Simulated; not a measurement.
# Angle-resolved view of trilayer ABC graphene, part 2 of 3

How far below the vacuum do the levels of trilayer ABC graphene lie, and where along the normal do they sit?

What experiments report for this system:
- Work function, 3 ML region: 4.45 eV (threshold X-PEEM, erfc fit, Schottky corrected; furnace (CCS) grown on 6H-SiC(000-1), 3 ML region; local micron-scale region on SiC; graphene electron-doped by interface charge transfer; Schottky-corrected threshold). “Microscopic correlation between chemical and electronic states in epitaxial graphene on SiC(000-1)”, 2011, arxiv:1104.1359.

DFT, PBEsol, plane-wave PAW, default files, scalar-relativistic.

So far, work function, upper face (eV): step 3 (relaxation) 4.33.

## 4. Layer-resolved bands, DOS and potential (continued)

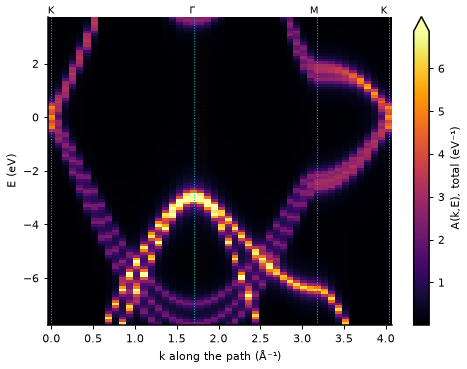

A(k,E), total over k along the path and E. Zero: Fermi level.

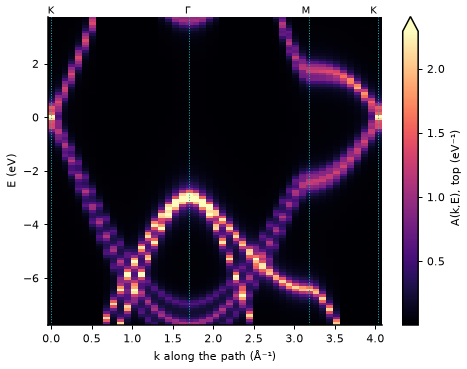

A(k,E), top over k along the path and E. Zero: Fermi level.

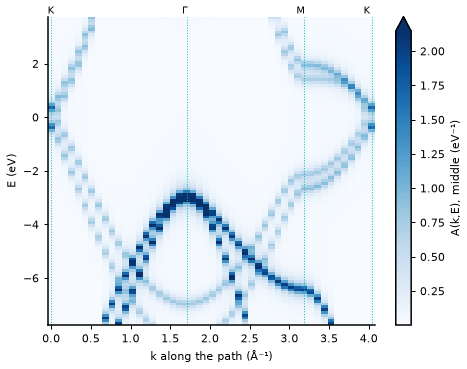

A(k,E), middle over k along the path and E. Zero: Fermi level.

Peaks of A(k,E) at the labelled points: for each region the eleven nearest the zero at most, each over 6 % of that point's highest, and the highest may be left out; weight and spread sum the levels within three half widths or 0.3 eV, so near peaks share levels. Peaks of the spectral function:

```
point  weight on  E (eV)  A (1/eV)  weight near the peak  rms spread of levels (eV)
    K      total   -0.34     5.068                     4                      0.179
    K      total       0     5.502                     6                      0.291
    K      total    0.34     5.076                     4                      0.178
    K        top   -0.34     1.414                 1.478                      0.168
    K        top       0     2.413                 1.999                      0.254
    K        top    0.34     1.482                 1.511                      0.169
    K     middle   -0.36     1.695                 0.768                       0.02
    K     middle    0.36     1.709                 0.776                       0.02
    Γ      total   -6.96     2.216                     1                          0
    Γ      total   -2.98     12.72                     6                      0.006
    Γ      total    3.56     2.651                     2                      0.135
    Γ        top   -6.96     0.594                 0.259                          0
    Γ        top   -2.98     4.242                     2                      0.005
    Γ        top    3.56     1.027                 0.797                      0.135
    Γ     middle   -6.96     0.803                 0.376                          0
    Γ     middle   -2.98     4.159                 1.963                      0.007
    M      total   -6.42     6.295                     3                      0.017
    M      total   -2.64     2.898                     2                      0.125
    M      total   -2.44     3.152                     3                       0.22
    M      total   -2.16     2.772                     2                      0.144
    M      total    1.42     2.654                     2                      0.167
    M      total    1.76     3.236                     3                      0.224
    M        top   -6.42     2.105                     1                      0.015
    M        top   -2.42     1.297                 0.999                      0.193
    M        top   -2.18     0.884                 0.772                      0.139
    M        top    1.44     0.821                 0.769                      0.161
    M        top    1.76     1.303                     1                      0.199
    M     middle   -6.42     2.036                 0.977                      0.021
    M     middle   -2.68      0.92                 0.413                      0.033
    M     middle   -2.14     0.795                 0.349                      0.042
    M     middle    1.42     0.721                 0.325                      0.078
    M     middle    1.96     0.935                 0.432                      0.043
```

The DOS has structure finer than the step of the table below, so its rows give means over 2 eV, whole bins alone (the curve runs from -21.5 to 7.53 eV). Peaks (eV: height): total -8.9: 2.29, -8.2: 2.92, -7.3: 2.84, -6.7: 3.66, -6.1: 3.02, -5.3: 2.85, -4.7: 3.08; C 2p -8.2: 2.54, -7.3: 2.63, -6.7: 3.44, -6.2: 2.89, -5.3: 2.78, -4.7: 2.99, -4.1: 2.25; C 2s -19.2: 0.804, -18.1: 0.776, -17.5: 0.757, -16.9: 0.790, -16.0: 0.805, -15.1: 0.769, -14.2: 0.971.

Table of DOS by E, zero at the Fermi level; means over each step; values in states/eV/cell:

```
E (eV)  total    C 2p     C 2s
   -20  0.258  0.0245    0.230
   -18  0.912   0.264    0.633
   -16   1.01   0.437    0.563
   -14  0.903   0.444    0.450
   -12   1.02   0.684    0.329
   -10   1.04   0.814    0.221
    -8   1.64    1.45    0.176
    -6   2.43    2.33   0.0840
    -4   1.73    1.71   0.0196
    -2  0.951   0.947   1.3e-4
     0  0.182   0.180   3.0e-6
     2   1.02   0.982   4.9e-5
     4  0.974   0.614   5.2e-4
     6   1.43   0.479  0.00139
```

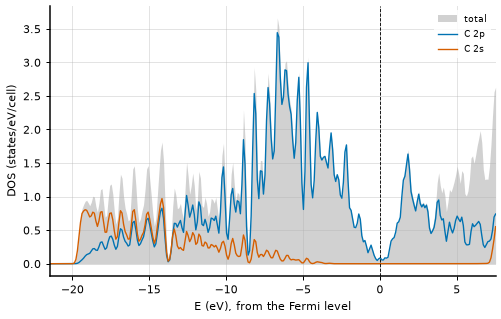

DOS against E.

This run's widths, added to any smearing of the DOS itself: Gaussian 0.2 eV, Lorentzian 0.2 eV plus 0.08 an eV of depth. The intensity by binding energy, zero at the Fermi level; values in % of the maximum within 13 eV:

```
binding energy (eV)  21.2 eV  60 eV  400 eV  1486.7 eV  9251.7 eV
                  0     5.00   5.28    5.10       2.99       2.06
                  2     46.5   45.0    35.2       14.3       4.94
                  4     73.5   71.4    59.6       27.3       12.8
                  6     96.4   96.0    90.6       50.5       32.5
                  8     60.5   65.2    84.9       64.4       55.1
                 10     34.3   44.9    80.5       72.9       69.5
                 12        -   42.4    98.7       98.2       97.9
                 14        -   38.2     115        123        126
                 16        -   37.8     127        138        142
                 18        -   32.7     126        140        147
                 20        -   12.9    54.2       61.1       64.2
```

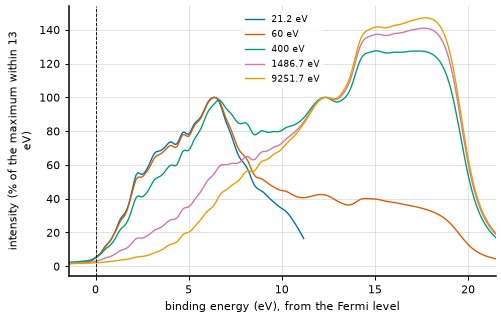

Intensity against binding energy.

Maxima picked by a test of local sharpness, so broad peaks and shoulders can be missing; peaks within 0.45 eV of a curve's cut are left out. Valence peaks, by row:

```
photon energy (eV)  binding energy (eV)  height (% of the maximum within 13 eV)  main shell  its share (%)
              21.2                  6.4                                     100        C 2p          99.17
              21.2                 4.75                                   79.55        C 2p          99.52
              21.2                 4.05                                   73.73        C 2p          99.71
              21.2                  2.3                                   55.42        C 2p          99.92
                60                 12.1                                   42.48        C 2p          64.65
                60                 6.45                                     100        C 2p          94.89
                60                 4.75                                   78.15        C 2p          96.92
                60                 4.05                                   71.57        C 2p           97.9
               400                 15.1                                   127.5        C 2s          89.54
               400                 12.3                                     100        C 2s          79.94
               400                 8.95                                    80.2        C 2s          60.88
               400                    8                                      85        C 2s          50.06
               400                 6.65                                   98.45        C 2p          69.25
               400                  4.8                                   68.74        C 2p          81.21
               400                  4.1                                   59.92        C 2p          86.57
               400                  2.3                                    41.7        C 2p          93.94
              1487                17.65                                   140.9        C 2s          97.89
              1487                15.15                                   137.4        C 2s          96.59
              1487                12.35                                     100        C 2s          92.96
              1487                  8.1                                   65.04        C 2s          77.55
              9252                 17.7                                   147.1        C 2s          99.64
              9252                15.15                                   141.7        C 2s           99.4
              9252                 12.4                                     100        C 2s          98.73
              9252                  8.2                                   56.45        C 2s           95.5
```

From the Fermi level. The planar mean, electrostatic potential by z:

```
z (Å)  planar mean, electrostatic potential (eV)
    0                                       4.33
    2                                       4.33
    4                                       4.33
    6                                       3.96
    8                                      -12.0
   10                                      0.624
   12                                       2.76
   14                                      -23.9
   16                                       4.18
   18                                       4.33
   20                                       4.33
```

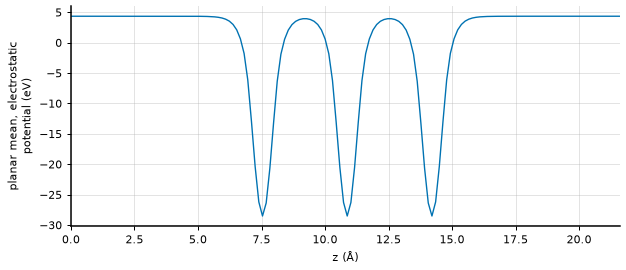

Planar mean, electrostatic potential, plotted against z.

Shapes are the site's partial DOS without matrix elements, which overweights lines from ligand s bands. Intensity against emission energy less the core level's binding energy, zero at the Fermi level; read off at these points; values in % of the unpolarised maximum:

```
emission energy less the core level's binding energy (eV)   C K  C K, E along x  C K, E along y  C K, E along z
                                                    -20.0  3.04            4.42            4.42           0.294
                                                    -18.0  10.6            15.6            15.6           0.399
                                                    -16.0  16.6            24.7            24.7           0.489
                                                    -14.0  19.5            28.9            28.9           0.727
                                                    -12.0  28.6            42.2            42.2            1.30
                                                    -10.0  35.6            51.8            51.8            3.34
                                                     -8.0  59.4            71.9            71.9            34.3
                                                     -6.5  99.0             106             106            85.0
                                                     -6.4  99.8             106             106            86.9
                                                     -6.0  96.2            97.7            97.7            93.2
                                                     -4.0  72.6            53.2            53.2             111
                                                     -2.4  54.9            7.16            7.16             151
                                                     -2.0  46.3            4.36            4.36             130
                                                      0.0  4.46            1.61            1.61            9.73
```

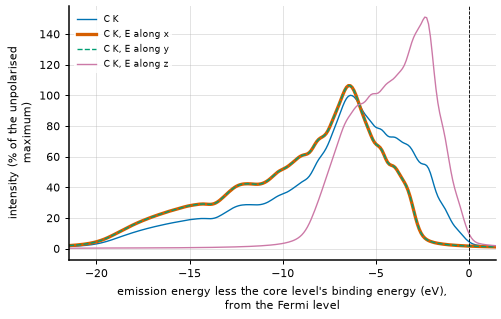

Intensity, plotted against emission energy less the core level's binding energy.

Shapes are the site's partial DOS without matrix elements, which overweights lines from ligand s bands. Emission peaks, by row:

```
          line  energy (eV)  height (%)
           C K        -6.35         100
C K, E along x        -6.45       106.4
C K, E along y        -6.45       106.4
C K, E along z        -2.35       151.3
```

The broadened DOS, unweighted empty DOS has structure finer than the step of the table below, so its rows give means over 0.5 eV, whole bins alone (the curve runs from -0.925 to 6.88 eV). Peaks (eV: height): 1.77: 1.37, 6.47: 1.72.

Table of broadened DOS, unweighted empty DOS by E, zero at the Fermi level; means over each step:

```
E (eV)  broadened DOS, unweighted empty DOS (states/eV/cell)
  -0.5                                               0.00230
   0.0                                                0.0385
   0.5                                                 0.175
   1.0                                                 0.513
   1.5                                                  1.11
   2.0                                                  1.22
   2.5                                                 0.953
   3.0                                                 0.806
   3.5                                                 0.807
   4.0                                                  1.07
   4.5                                                  1.06
   5.0                                                  1.27
   5.5                                                  1.23
   6.0                                                  1.47
   6.5                                                  1.66
```

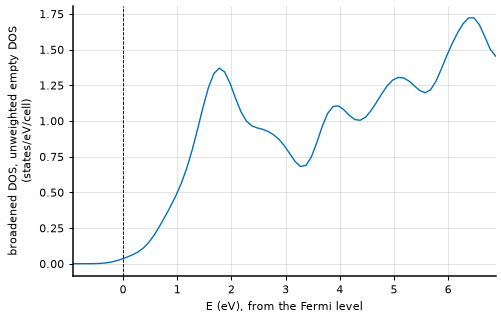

Broadened DOS, unweighted empty DOS, plotted against E.

Recipe: projected DOS times atomic cross section and asymmetry factor (unpolarised light, 45° from the beam), occupied states only, Fermi edge at 300 K, a Lorentzian width of 0.2 eV growing by 0.08 eV per eV of binding energy, and a resolution of 0.2 eV. Each atom is damped by exp[−depth/(λ cos θ)], θ = 60° from the normal, λ from the universal curve. Curves are cut 10 eV under the photon energy, above any shell that the free atom's threshold puts out of reach, or at the lower edge of the window: 11.2 eV at 21.2 eV, 21.5 eV at 60 eV, 21.5 eV at 400 eV, 21.5 eV at 1486.7 eV and 21.5 eV at 9251.7 eV. Matrix elements of the solid and inelastic losses aren't modelled, nor non-dipole terms, which matter above 3 keV.

Share of each shell in the spectrum's area (%), by photon energy:

```
shell  21.2 eV  60 eV  400 eV  1486.7 eV  9251.7 eV
 C 2s      1.3   23.8    68.9       88.0       97.7
 C 2p     98.7   76.2    31.1       12.0        2.3
```

Regions along c: top from 12.5 to 18.2 Å, middle from 10.0 to 11.7 Å.

States with weight above 0.08 nearest the zero at K of the zone, within the window kept, -7.9 to 4.0 eV (levels that the program groups as degenerate share a row):

```
E (eV)  weight, total  weight, top  weight, middle
 -0.36           2.00         0.49            0.77
 -0.01           1.00         0.49            0.00
  0.01           1.00         0.50            0.00
  0.36           2.00         0.52            0.77
```

States with weight above 0.08 nearest the zero at Γ of the zone, within the window kept, -7.9 to 4.0 eV (levels that the program groups as degenerate share a row):

```
E (eV)  weight, total  weight, top  weight, middle
 -7.74           1.00         0.49            0.00
 -6.96           1.00         0.26            0.38
 -2.99           2.00         0.53            0.93
 -2.98           2.00         1.00            0.00
 -2.97           2.00         0.47            1.04
  3.54           1.00         0.38            0.01
  3.82           1.00         0.42            0.01
```

States with weight above 0.08 nearest the zero at M of the zone, within the window kept, -7.9 to 4.0 eV (levels that the program groups as degenerate share a row):

```
E (eV)  weight, total  weight, top  weight, middle
 -6.44           1.00         0.26            0.48
 -6.42           1.00         0.50            0.00
 -6.40           1.00         0.24            0.50
 -2.67           1.00         0.23            0.41
 -2.42           1.00         0.49            0.01
 -2.14           1.00         0.28            0.34
  1.41           1.00         0.28            0.31
  1.75           1.00         0.49            0.02
  1.95           1.00         0.23            0.41
```

The largest force component on a free atom is 0.028 eV/Å, so the atoms are at rest for these settings too. At the Fermi level the DOS is 0.09 states/eV a cell, a small value.

## 5. Density and potential on the grid

The density, the localisation function and the potential are written on the grid, to look at the bonding.

File input.yaml:

```yaml
crystal:
  lattice:
    - [2.4560574227, -3.0e-10, 0.0]
    - [-1.2280287111, 2.1270081214, 0.0]
    - [0.0, 0.0, 21.7475750828]
  atoms:
    - { symbol: C, position: [0.0, 0.0, 0.6532088222] }
    - { symbol: C, position: [0.3333333333, 0.6666666667, 0.6531924425] }
    - { symbol: C, position: [0.3333333333, 0.6666666667, 0.500023774] }
    - { symbol: C, position: [0.6666666667, 0.3333333333, 0.499976226] }
    - { symbol: C, position: [0.6666666667, 0.3333333333, 0.3468075575] }
    - { symbol: C, position: [0.0, 0.0, 0.3467911778] }
kpoints:
  mp_grid: { grid: [18, 18, 1] }
scf:
  occupations: { method: fermi_dirac, width: 0.05 }
  n_extra_bands: 8
hamiltonian:
  xc: pbesol
  pseudopotentials: { kind: paw }
output:
  forces: true
  write_density: true
  write_potential: true
  elf: true
  volumetric_format: npy
```

On the command line:

```sh
$ dft run input.yaml --threads 2 --pin off --max-ram 4096MiB --backend cpu --events-out ev --progress --plain --runs-dir out
```

Numbers of over 12 decimals in the logs are rounded to 6 here.

The log of the run:

```text
[...]
Crystal: 6 atoms, lattice volume = 113.611 Å³
Basis set: ecut = 420 eV, 2155 PW (Γ), exchange–correlation on 36×36×300 points (8 copies of the dense FFT grid, shifted against one another)
Bands: 20, of which v1, the nominal top of the filled ones, is band 12 counted from 1 (11 counted from 0)
Symmetry: 12 space group operations
[...]
k-points: 37 of 324
[...]
SCF iter   1: F=—  HF=-1480.122043 eV  |F-HF|=—  |Δ(HF+E_count)|=         —  Δρ=2.56e-3  dr2=6.37e-3  ethr=1.77e-3  ⟨swp⟩=6.7  Hψ=4333  notcnv=0  defer=6
[...]
SCF iter   7: F=-1480.125493 eV  HF=-1480.125493 eV  |F-HF|=1.48e-9  |Δ(HF+E_count)|=   3.43e-8  Δρ=6.09e-7  dr2=4.42e-10  ethr=8.48e-11  ⟨swp⟩=8.6  Hψ=4803  notcnv=0
SCF 1 converged in 7 iterations: F = -1480.125493 eV  dr2 = 4.42e-10
[...]
SCF converged after 7 iterations
Free energy (F): -1480.125493 eV
[...]
Internal energy: -1480.124627 eV  (E = F + TS)
E sigma→0 (E₀):  -1480.125060 eV
Entropy (-TS):   -0.000866 eV (-0.144 meV/atom)
Fermi energy:    0.914097 eV
[...]
--- Forces (eV/Å), atoms counted from 1 ---
  atom   1  C      0.00000000    -0.00000000     0.02849409
  atom   2  C     -0.00000000     0.00000000     0.02106339
  atom   3  C      0.00000000    -0.00000000     0.00215093
  atom   4  C     -0.00000000     0.00000000    -0.00215093
  atom   5  C      0.00000000    -0.00000000    -0.02106339
  atom   6  C     -0.00000000     0.00000000    -0.02849409
  max |Σ_I F_I| component: 2.96e-16 eV/Å
--- Band table (eV; the first three rows and the last of 37) ---
  k-point 0: bands = [... 8 lower, -2.0666, -2.0666, -2.0593, -2.0593, 4.4592, 4.7301, 5.5556, 6.6359, ... 4 higher]
  k-point 1: bands = [... 8 lower, -2.3553, -2.2348, -2.2263, -2.2170, 4.5574, 4.8294, 5.6546, 6.7283, ... 4 higher]
  k-point 2: bands = [... 8 lower, -3.1711, -2.6626, -2.6509, -2.6380, 4.8520, 5.1272, 5.9513, 7.0056, ... 4 higher]
  k-point 36: bands = [... 8 lower, -9.7617, 0.5566, 0.5566, 0.9045, 0.9237, 1.2702, 1.2702, 11.2540, ... 4 higher]
```

The job ended after 7 s (2 threads of AMD EPYC 7R43, shared host; peak memory 0.43 GiB).

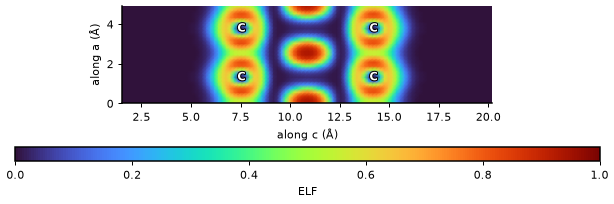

ELF in the ca plane at fractional y = 0.000, with atoms of C within 0.2 Å of it. It is the smooth field of the valence electrons, not physical close to the nuclei. The map starts off the cell's origin, so that atoms lie inside it. The far vacuum is left out of the map.

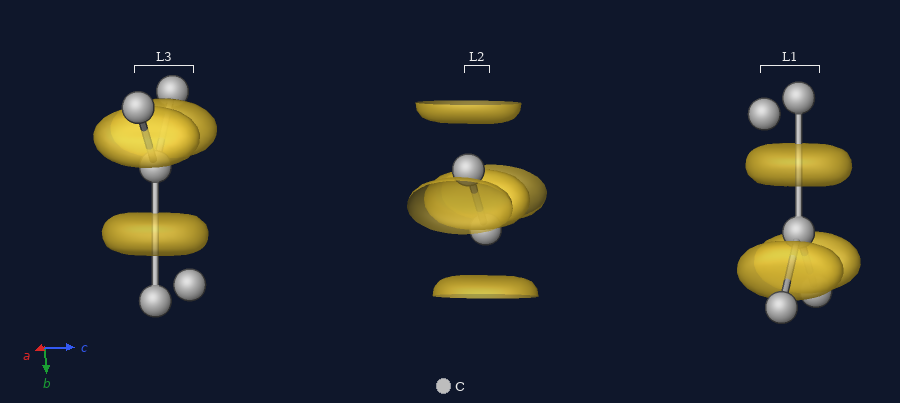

Surface of ELF = 0.85. Bonds to atoms that aren't drawn are left out.

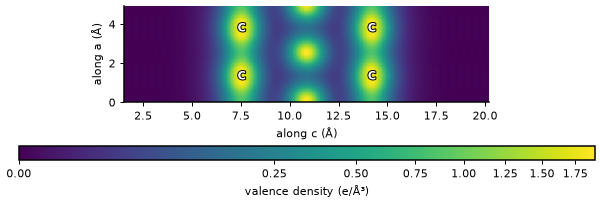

Valence density in the ca plane at fractional y = 0.000, with atoms of C within 0.2 Å of it. It is the smooth field of the valence electrons, not physical close to the nuclei. The map starts off the cell's origin, so that atoms lie inside it. The colour scale is stretched toward low values. The far vacuum is left out of the map.

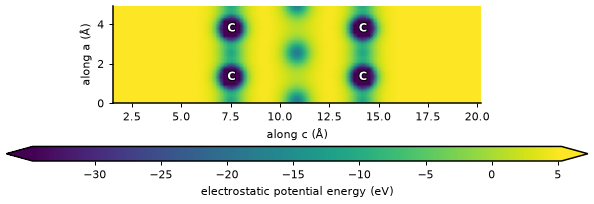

Electrostatic potential energy in the ca plane at fractional y = 0.000, with atoms of C within 0.2 Å of it. With pseudopotentials it is smooth inside the atoms' cores, unlike the true potential. The map starts off the cell's origin, so that atoms lie inside it. The far vacuum is left out of the map.

(Part 2 of 3 ends here.)

[Logs are printed without paths, hosts, clocks, repeated set-up lines and the standing remarks that a program may print on its own settings, such as how far it seeks lower states.]

[Hosts, paths, dates, database ids (printed as entryN), source tags and the programs' standing remarks are cut or masked in the printed files.]

[Maps of the electrostatic potential energy from the program leave out the sawtooth potential of an applied field or a dipole correction, so their vacuum need not be flat; work functions include it.]
